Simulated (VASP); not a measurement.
# Which native defect does GePd form most easily?, part 4 of 7

Which native defect is cheapest in GePd, and how does that change with the growth condition? The start is a cell from a database of measured crystal structures.

VASP 6.6.1, plane waves and PAW; the level of theory is named at each step.

So far. Step 5 (Reference Pd): The run ended after 4 ionic steps, 0.002 eV below its first step, once forces and stress met EDIFFG = -0.02. Step 5 (Reference Pd): Energy at zero smearing: -5.97257 eV.

### 6. Relaxing the defect, 31 atoms, defect Pd vacancy

This step: PBEsol; plane waves and PAW (Pd, Ge) (VASP 6.6.1).

System of this step: Ge16Pd15. The cell holds 31 atoms: 15 Pd and 16 Ge. Its edges and angles: a = 9.170 Å, b = 9.170 Å, c = 9.170 Å, α = 102.6°, β = 134.4°, γ = 94.8°. It derives from GePd. Nearest the centre at fractional (0.530, 0.403, 0.622): Ge28 at 2.48 Å, Ge22 at 2.53 Å, Ge20 at 2.53 Å, Ge26 at 2.60 Å, Ge24 at 2.60 Å, Ge17 at 2.64 Å, Pd6 at 2.95 Å, Pd4 at 2.95 Å.

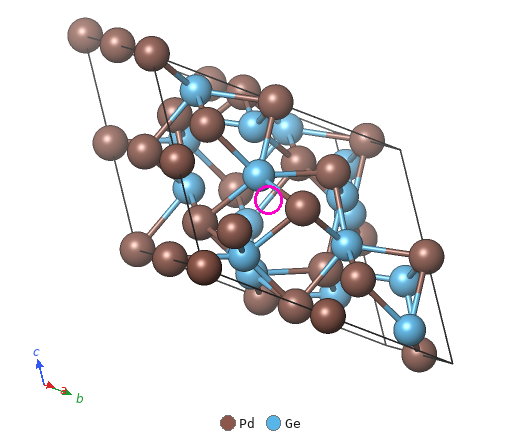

The cell of this step (palladium brown, germanium blue). A ring marks the centre wherever it is empty. Bonds to atoms that aren't drawn are left out. Some periodic images of atoms are drawn too.

The host is treated as a metal, since its gap is under 0.3 eV or closed. The run keeps 2 symmetry operations, which cuts the number of k-points but bars distortions that break them. The atoms relax at the host's fixed cell.

Input file INCAR:

```
SYSTEM = Ge16Pd15
PREC = Normal
ENCUT = 300
EDIFF = 1E-05
NELM = 120
ISMEAR = 1
SIGMA = 0.2
LREAL = Auto
ALGO = Fast
GGA = PS
LORBIT = 11
LWAVE = .FALSE.
LCHARG = .TRUE.
KPAR = 4
NCORE = 2
IBRION = 2
NSW = 50
ISIF = 2
EDIFFG = -0.03
POTIM = 0.4
MAXMIX = 40
ISYM = 2
```

Input file POSCAR:

```
Ge16Pd15
1.0
   -5.7353034346      3.5540955069      6.2095534371
    5.7353034346     -3.5540955069      6.2095534371
    5.7353034346      3.5540955069     -6.2095534371
Pd Ge
15 16
Direct
    0.0302658300      0.9027106600      0.6224448300
    0.0302658300      0.4027106600      0.1224448300
    0.5302658300      0.9027106600      0.1224448300
    0.4697341700      0.5972893400      0.3775551700
    0.9697341700      0.0972893400      0.3775551700
    0.9697341700      0.5972893400      0.8775551700
    0.4697341700      0.0972893400      0.8775551700
    0.5302658300      0.4078209900      0.1275551700
    0.0302658300      0.9078209900      0.1275551700
    0.0302658300      0.4078209900      0.6275551700
    0.5302658300      0.9078209900      0.6275551700
    0.4697341700      0.5921790100      0.8724448300
    0.9697341700      0.0921790100      0.8724448300
    0.9697341700      0.5921790100      0.3724448300
    0.4697341700      0.0921790100      0.3724448300
    0.8348414800      0.6170934000      0.5322519200
    0.3348414800      0.1170934000      0.5322519200
    0.3348414800      0.6170934000      0.0322519200
    0.8348414800      0.1170934000      0.0322519200
    0.1651585200      0.3829066000      0.4677480800
    0.6651585200      0.8829066000      0.4677480800
    0.6651585200      0.3829066000      0.9677480800
    0.1651585200      0.8829066000      0.9677480800
    0.3348414800      0.3025895600      0.2177480800
    0.8348414800      0.8025895600      0.2177480800
    0.8348414800      0.3025895600      0.7177480800
    0.3348414800      0.8025895600      0.7177480800
    0.6651585200      0.6974104400      0.7822519200
    0.1651585200      0.1974104400      0.7822519200
    0.1651585200      0.6974104400      0.2822519200
    0.6651585200      0.1974104400      0.2822519200
```

Input file KPOINTS:

```
Automatic mesh
0
Gamma
4 4 4
0 0 0
```

PAW data sets: Pd and Ge (PBE family, release 64).

Launch:

```console
mpirun -np 8 vasp_std
```

What it wrote:

```text
[banner, memory and clock lines left out]
running    8 mpi-ranks, on    1 nodes
 distrk:  each k-point on    2 cores,    4 groups
 distr:  one band on    2 cores,    1 groups

 POSCAR found type information on POSCAR PdGe
 POSCAR found :  2 types and      31 ions
 [... a notice as in an earlier step ...]

 LDA part: xc-table for (Slater+PW92), standard interpolation
 POSCAR, INCAR and KPOINTS ok, starting setup
 FFT: planning ... GRIDC
 FFT: planning ... GRID_SOFT
 FFT: planning ... GRID
 WAVECAR not read
 entering main loop
       N       E                     dE             d eps       ncg     rms          rms(c)
DAV:   1     0.844937830268E+03    0.84494E+03   -0.70962E+04  6144   0.983E+02
DAV:   2    -0.133361549563E+03   -0.97830E+03   -0.93385E+03  6728   0.245E+02
DAV:   3    -0.187948824692E+03   -0.54587E+02   -0.52997E+02  7144   0.521E+01
DAV:   4    -0.189285703058E+03   -0.13369E+01   -0.13241E+01  7112   0.799E+00
DAV:   5    -0.189326365837E+03   -0.40663E-01   -0.40609E-01  7672   0.129E+00    0.321E+01
RMM:   6    -0.183875099907E+03    0.54513E+01   -0.40814E+01  6144   0.177E+01    0.145E+01
RMM:   7    -0.182759707523E+03    0.11154E+01   -0.45100E+00  6144   0.604E+00    0.793E+00
RMM:   8    -0.182541056984E+03    0.21865E+00   -0.74628E-01  6144   0.185E+00    0.141E+00
RMM:   9    -0.182534124170E+03    0.69328E-02   -0.19181E-01  6206   0.878E-01    0.531E-01
RMM:  10    -0.182536203347E+03   -0.20792E-02   -0.56670E-02  6444   0.474E-01    0.306E-01
RMM:  11    -0.182536470383E+03   -0.26704E-03   -0.13336E-02  6229   0.267E-01    0.116E-01
RMM:  12    -0.182536919180E+03   -0.44880E-03   -0.60098E-03  6844   0.131E-01    0.563E-02
RMM:  13    -0.182536945154E+03   -0.25974E-04   -0.79227E-04  6313   0.633E-02    0.274E-02
RMM:  14    -0.182536962442E+03   -0.17289E-04   -0.25071E-04  6291   0.266E-02    0.155E-02
RMM:  15    -0.182536962629E+03   -0.18676E-06   -0.56897E-05  4691   0.148E-02
   1 F= -.18253696E+03 E0= -.18253862E+03  d E =-.182537E+03
 curvature:   0.00 expect dE= 0.000E+00 dE for cont linesearch  0.000E+00
 trial: gam= 0.00000 g(F)=  0.985E-01 g(S)=  0.000E+00 ort = 0.000E+00 (trialstep = 0.100E+01)
 search vector abs. value=  0.985E-01
 bond charge predicted
       N       E                     dE             d eps       ncg     rms          rms(c)
DAV:   1    -0.182613650115E+03   -0.76688E-01   -0.41057E+00  6528   0.471E+00    0.380E-01
RMM:   2    -0.182621228757E+03   -0.75786E-02   -0.88464E-02  6144   0.791E-01    0.179E-01
RMM:   3    -0.182622618982E+03   -0.13902E-02   -0.13932E-02  6289   0.320E-01    0.131E-01
RMM:   4    -0.182622730576E+03   -0.11159E-03   -0.28383E-03  6332   0.142E-01    0.971E-02
RMM:   5    -0.182622671698E+03    0.58877E-04   -0.85536E-04  6199   0.783E-02    0.349E-02
RMM:   6    -0.182622653812E+03    0.17886E-04   -0.23640E-04  6252   0.391E-02    0.117E-02
RMM:   7    -0.182622658016E+03   -0.42041E-05   -0.81393E-05  5530   0.180E-02
   2 F= -.18262266E+03 E0= -.18262411E+03  d E =-.856954E-01
[... from here on, the cycles between the ionic steps are left out ...]
   3 F= -.18272334E+03 E0= -.18272468E+03  d E =-.186374E+00
   4 F= -.18272738E+03 E0= -.18272879E+03  d E =-.190414E+00
   5 F= -.18275651E+03 E0= -.18275820E+03  d E =-.291293E-01
   6 F= -.18276726E+03 E0= -.18276931E+03  d E =-.398782E-01
   7 F= -.18278018E+03 E0= -.18278247E+03  d E =-.129298E-01
   8 F= -.18278375E+03 E0= -.18278625E+03  d E =-.164921E-01
   9 F= -.18278386E+03 E0= -.18278633E+03  d E =-.166083E-01
  10 F= -.18278386E+03 E0= -.18278634E+03  d E =-.166089E-01
  11 F= -.18278388E+03 E0= -.18278635E+03  d E =-.166204E-01
  12 F= -.18279025E+03 E0= -.18279273E+03  d E =-.637196E-02
  13 F= -.18279210E+03 E0= -.18279458E+03  d E =-.822186E-02
  14 F= -.18279561E+03 E0= -.18279801E+03  d E =-.351391E-02
  15 F= -.18279576E+03 E0= -.18279814E+03  d E =-.366383E-02
  16 F= -.18279575E+03 E0= -.18279813E+03  d E =-.364809E-02
  17 F= -.18279576E+03 E0= -.18279814E+03  d E =-.366038E-02
 curvature:  -0.23 expect dE=-0.152E-03 dE for cont linesearch -0.244E-09
 trial: gam= 0.22165 g(F)=  0.652E-03 g(S)=  0.000E+00 ort = 0.208E-05 (trialstep = 0.281E+01)
 search vector abs. value=  0.856E-03
 bond charge predicted
       N       E                     dE             d eps       ncg     rms          rms(c)
DAV:   1    -0.182795943936E+03   -0.18939E-03   -0.77741E-01  6176   0.206E+00    0.886E-02
RMM:   2    -0.182796866602E+03   -0.92267E-03   -0.94086E-03  6144   0.305E-01    0.638E-02
RMM:   3    -0.182796956599E+03   -0.89998E-04   -0.14617E-03  6229   0.114E-01    0.472E-02
RMM:   4    -0.182796974229E+03   -0.17629E-04   -0.27541E-04  6263   0.454E-02    0.452E-02
RMM:   5    -0.182796970709E+03    0.35193E-05   -0.13789E-04  6143   0.305E-02    0.383E-02
RMM:   6    -0.182796968950E+03    0.17594E-05   -0.27727E-05  3774   0.141E-02
  18 F= -.18279697E+03 E0= -.18279930E+03  d E =-.121110E-02
 trial-energy change:   -0.001211  1 .order   -0.001057   -0.001835   -0.000279
 step:   3.1145(harm=  3.3148)  dis= 0.00533  next Energy=  -182.796984 (dE=-0.123E-02)
 reached required accuracy - stopping structural energy minimisation
```

Elapsed: 11 min, on 8 MPI ranks of Intel Xeon 6975P-C (Granite Rapids), shared host; peak memory 3 GiB; 88 min of CPU time.

Parts of OUTCAR (step 6):

```text
   k-points           NKPTS =     24   k-points in BZ     NKDIM =     24   number of bands    NBANDS=    128

   NELECT =     214.0000    total number of electrons

 E-fermi :   7.7540

 k-point     1 :       0.0000    0.0000    0.0000
  band No.  band energies     occupation
    ...
    103       6.4869      2.00000
    104       6.5821      2.00000
    105       7.4608      2.05831
    106       7.6272      1.86900
    107       7.7917      0.68666
    108       7.9810     -0.06814
    109       8.2529     -0.00237
    110       8.3251     -0.00041
    111       8.3408     -0.00027
    112       8.3674     -0.00013
    ...

  Total       -4.5106188     -6.3822390     -2.8488098      0.0000000      0.0000000     -0.0808905
  in kB      -14.2738411    -20.1965779     -9.0150510      0.0000000      0.0000000     -0.2559777
  external PRESSURE =     -14.4951567 kB  Pullay stress =       0.0000000 kB

 POSITION                                       TOTAL-FORCE (eV/Angst)
 -----------------------------------------------------------------------------------
      8.56175     -0.88852      1.89935        -0.003125      0.000000     -0.007411
      2.85635     -0.88852      1.89529        -0.005201     -0.000000      0.011069
      2.84683     -0.88852      8.13242        -0.005607     -0.000000      0.005370
      2.89734      0.87465      4.28483         0.003894     -0.001842     -0.002592
     -2.83173      4.52917      4.25903        -0.004979     -0.001059     -0.002815
      2.89734      4.45650      4.28483         0.003894      0.001842     -0.002592
      2.90357      4.35607     -1.95052        -0.004979      0.001059     -0.002815
      0.00496      0.88963      5.04756        -0.002493     -0.008884      0.009220
      5.77273     -2.68558      5.02449         0.007086      0.000975      0.005827
      5.74026      0.88742     -1.16200        -0.002493      0.008884      0.009220
      5.77273      0.90853      5.02449         0.007086     -0.000975      0.005827
      5.70678      2.66557      1.21072        -0.004269      0.000000     -0.000683
     -0.00038      6.21967      1.15143        -0.005002      0.000000     -0.013561
     -0.05555      2.66557      7.36583         0.006182      0.000000     -0.000408
     -0.02023      2.66557      1.22076        -0.008078     -0.000000     -0.002101
      1.79454      2.66557      5.69751         0.008170      0.000000     -0.005410
      1.86738      2.66557     -0.33912         0.010047     -0.000000      0.009674
      1.79762     -0.88852      5.72231         0.000133     -0.000000     -0.001087
     -3.88845      2.66557      5.64410         0.000703      0.000000      0.007299
      3.87899      1.01202      0.56081        -0.001196      0.002253     -0.003373
      3.93745      0.89197      6.70144        -0.003793     -0.014471     -0.001079
      3.87899      4.31913      0.56081        -0.001196     -0.002253     -0.003373
      9.67275      0.88508      0.49189        -0.003793      0.014471     -0.001079
      1.11635      0.90830      2.57481         0.003414      0.003205     -0.003174
[...]
-----------------------------------------------------------------------------------
    total drift:                               -0.006465     -0.000134      0.050528

  FREE ENERGIE OF THE ION-ELECTRON SYSTEM (eV)
  ---------------------------------------------------
  free  energy   TOTEN  =      -182.7969689500 eV

  energy  without entropy=     -182.8039503948  energy(sigma->0) =     -182.79929610

[... 5 parts as in an earlier step ...]

[... 12 further parts left out ...]
```

The run keeps the 2 symmetry operations of its start, so it cannot find a distortion of lower symmetry.

Relaxation path:

```
step  energy less that of the first step (eV)  largest force (eV/Å)
   1                                   0.0000                0.7495
   2                                  -0.0857                0.5529
   3                                  -0.1864                0.3050
   4                                  -0.1904                0.3443
   5                                  -0.2195                0.1860
   6                                  -0.2303                0.1837
   7                                  -0.2432                0.1127
   8                                  -0.2468                0.1161
   9                                  -0.2469                0.1019
  10                                  -0.2469                0.1095
  11                                  -0.2469                0.1011
  12                                  -0.2533                0.0723
  13                                  -0.2551                0.0683
  14                                  -0.2586                0.0370
  15                                  -0.2588                0.0454
  16                                  -0.2588                0.0430
  17                                  -0.2588                0.0440
  18                                  -0.2600                0.0242
```

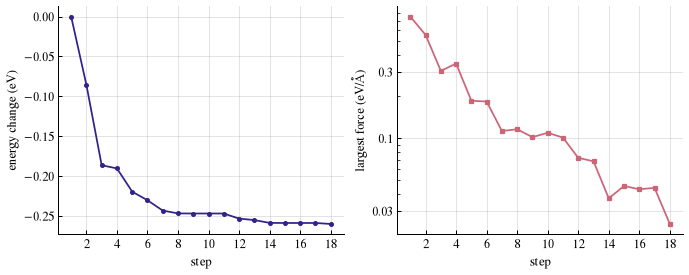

Energy and largest force along the relaxation.

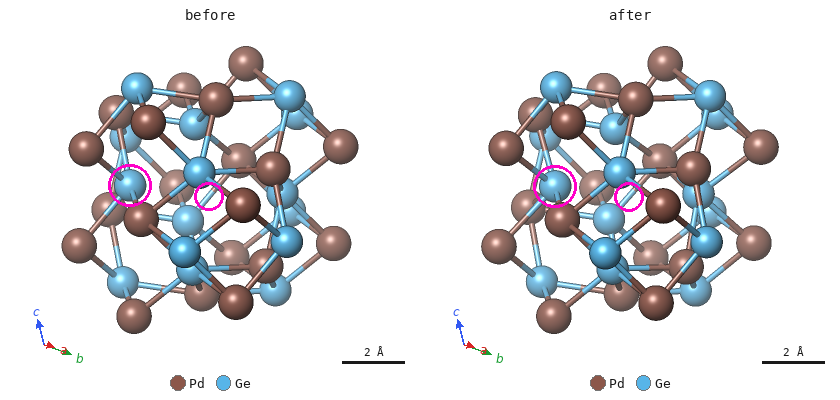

Before and after: the atoms that start within 5 Å of the centre. Ge17, which moves most, is ringed if it is among them. A ring with no atom in it marks the empty centre.

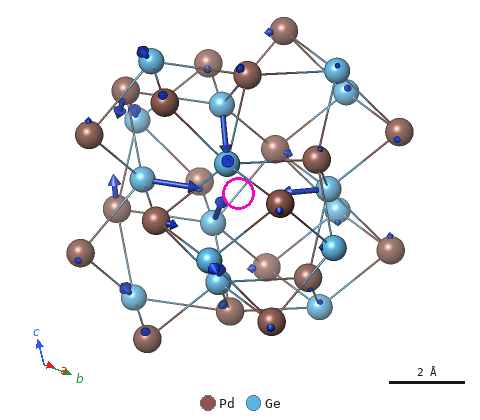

Displacements in the relaxation near the centre, exaggerated; the longest in the cell stands for 0.17 Å. A ring marks the centre wherever it is empty.

The atoms that moved most (Å):

```
atom      dx      dy      dz  length
Ge17   0.064   0.000   0.160   0.172
Ge22  -0.053  -0.123   0.062   0.148
Ge20  -0.053   0.123   0.062   0.148
Ge28  -0.117   0.000  -0.089   0.147
 Pd5   0.007   0.087  -0.022   0.090
 Pd7   0.007  -0.087  -0.022   0.090
Ge29   0.062   0.000  -0.055   0.083
Ge19   0.043   0.000  -0.067   0.079
```

Final coordinates:

```xyz
31
Lattice="-5.7353 3.5541 6.2096 5.7353 -3.5541 6.2096 5.7353 3.5541 -6.2096" Properties=species:S:1:pos:R:3 pbc="T T T"
Pd    8.5617   -0.8885    1.8993
Pd    2.8564   -0.8885    1.8953
Pd    2.8468   -0.8885    8.1324
Pd    2.8973    0.8746    4.2848
Pd   -2.8317    4.5292    4.2590
Pd    2.8973    4.4565    4.2848
Pd    2.9036    4.3561   -1.9505
Pd    0.0050    0.8896    5.0476
Pd    5.7727   -2.6856    5.0245
Pd    5.7403    0.8874   -1.1620
Pd    5.7727    0.9085    5.0245
Pd    5.7068    2.6656    1.2107
Pd   -0.0004    6.2197    1.1514
Pd   -0.0556    2.6656    7.3658
Pd   -0.0202    2.6656    1.2208
Ge    1.7945    2.6656    5.6975
Ge    1.8674    2.6656   -0.3391
Ge    1.7976   -0.8885    5.7223
Ge   -3.8885    2.6656    5.6441
Ge    3.8790    1.0120    0.5608
Ge    3.9375    0.8920    6.7014
Ge    3.8790    4.3191    0.5608
Ge    9.6728    0.8851    0.4919
Ge    1.1163    0.9083    2.5748
Ge    1.0518    0.9039    8.8254
Ge    1.1163    4.4228    2.5748
Ge    6.7871    0.8732    2.6158
Ge    4.5548    2.6656    3.5142
Ge    4.7338    2.6656   -2.6610
Ge    4.6817   -0.8885    3.5971
Ge   -1.1073    2.6656    3.6551
```

This step gave:

```
electronic cycles       : 122
electrons               : 214
free energy (TOTEN)     : -182.7970 eV
energy at zero smearing : -182.7993 eV
Fermi energy            : 7.754 eV
```

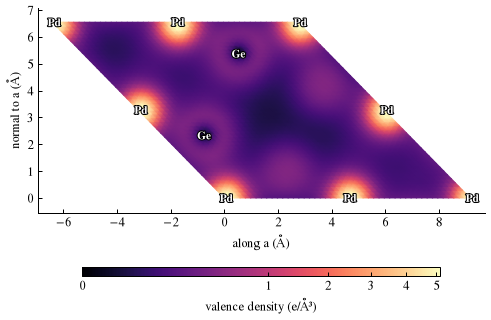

Valence density in the ac plane at fractional y = 0.403, through the centre, with atoms of Pd and Ge within 0.45 Å of it. It is the smooth field of the valence electrons, not physical close to the nuclei. The colour scale is stretched toward low values.

The run ended after 18 ionic steps, 0.260 eV below its first step, once the forces on the free atoms met EDIFFG = -0.03.

The 6 first neighbours (Ge) lie 2.56 Å from the site on average (2.48 to 2.64) in the perfect crystal and 2.44 Å on average after the relaxation (-4.7 %, spread from 2.34 to 2.54 Å).

### 7. Energies of this defect, 31 atoms, defect vacancy, element Pd

This step: point defect, PBEsol; plane waves and PAW (VASP 6.6.1).

Derived from the runs above.

Numbers from this step:

```
formation energy of the neutral defect : 1.705 eV
host formation enthalpy                : -0.5213 eV/atom
```

Formation energy:

```
formation energy (eV)  largest move (Å)
                1.705            0.1718
```

The formation energy is the energy of the relaxed defect cell less that of the perfect cell, with each removed atom booked to its reference and each added atom taken from it.

References, in eV an atom: Ge -4.890 (crystal Fd-3m) and Pd -5.973 (crystal Fm-3m). They were run at the supercell's cutoff and functional, without U, and count each element from its own phase.

[end of part 4 of 7]

[Lines on the potential files, build, host, timing and source positions are cut from VASP's logs without a mark.]

[Logs are printed without paths, hosts, clocks, repeated set-up lines and the standing remarks that a program may print on its own settings, such as how far it seeks lower states.]

[Hosts, paths, dates, database ids (printed as entryN), source tags and the programs' standing remarks are cut or masked in the printed files.]

[Runs that stopped without an error message from VASP are left out.]

[In band tables of VASP the shares of atoms and orbitals are scaled to a sum of 1 inside the atoms' spheres.]
